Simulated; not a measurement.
# KBr: the dielectric function

KBr (space group Fm3̄m, No. 225), with a = 6.600 Å. The program computed the response with PBE, for independent particles, on a mesh of 10 × 10 × 10 k-points with the bands interpolated in between, with Gaussian lines of 0.17 eV full width.

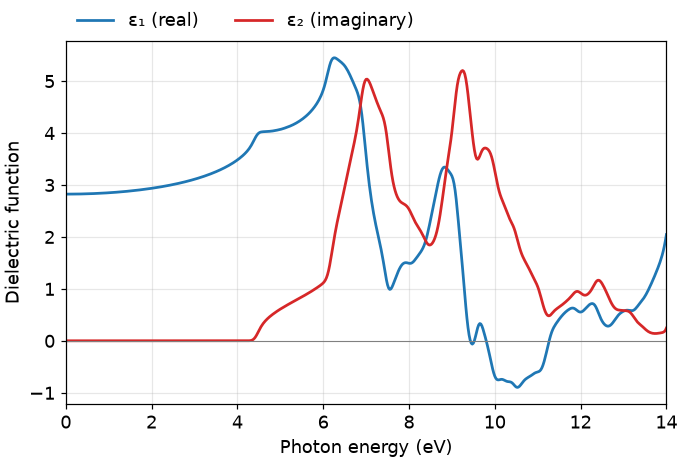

The curve of ε₁ starts from ε∞ = 2.82, which gives a refractive index of 1.68 for light well below the gap. ε₂ is largest at 9.2 eV (5.20) and almost as large at 7.0 eV, with a further clear peak at 12.4 eV. The smallest vertical gap is 4.44 eV.

No excitons are included, and in a crystal with so wide a gap they dominate the measured onset. Local fields are left out too. Since PBE tends to underestimate gaps, a measured spectrum probably starts at higher energy, and what the run absorbs below the true gap is an error of the functional.

Measured cost: 7.2 s on 4 threads of Intel Xeon Platinum 8259CL at 2.50GHz (Skylake/Cascade Lake), shared host (SCF, optical response and bands, PBE, KBr, 2 atoms, k-mesh 6×6×6, cutoff 420 eV, dense mesh 10×10×10).
